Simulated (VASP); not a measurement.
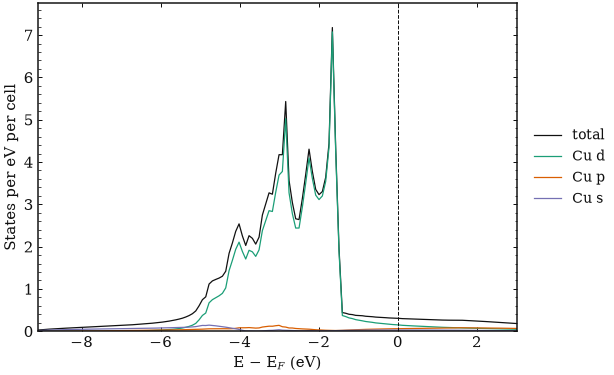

Density of states. Energies are counted from the Fermi level. The partial curves are projected inside the PAW spheres; the rest of the total lies in parts that aren't drawn and between the spheres.

System: fcc Cu, space group Fm-3m, 1 atom in the primitive cell; cubic a = 3.634 Å.

Level of theory: PBE, VASP PAW PBE potentials, release 64 (Cu), no spin polarisation, no spin-orbit coupling, 28×28×28 k mesh in the self-consistent step, 520 eV cutoff, Gaussian smearing of 0.1 eV; code VASP.

Question: Metal or insulator, and how many states lie at the Fermi level?

Answer: It is a metal. The density of states at the Fermi level is about 0.31 per eV and cell (mean within 0.25 eV).

Question: Where is the tallest peak in the window, and which states make it?

Answer: The tallest peak in the window is at −1.7 eV; by projected weight it is Cu d almost alone (inside the spheres).

Question: Which states dominate at the Fermi level?

Answer: By projected weight, the states within 0.3 eV of the Fermi level are Cu d (62 %), Cu p (26 %) and Cu s (13 %).

The density of states was taken on a 42×42×42 mesh with the tetrahedron method. The cell was derived from a database entry in an earlier step, so it needn't be the measured one.

The VASP run behind this took 1.8 min on one MPI rank of Intel Xeon 6975P-C (Granite Rapids). Launch command: `mpirun -np 1 vasp_std > vasp.out`. The host was shared with other jobs, which can slow a run.
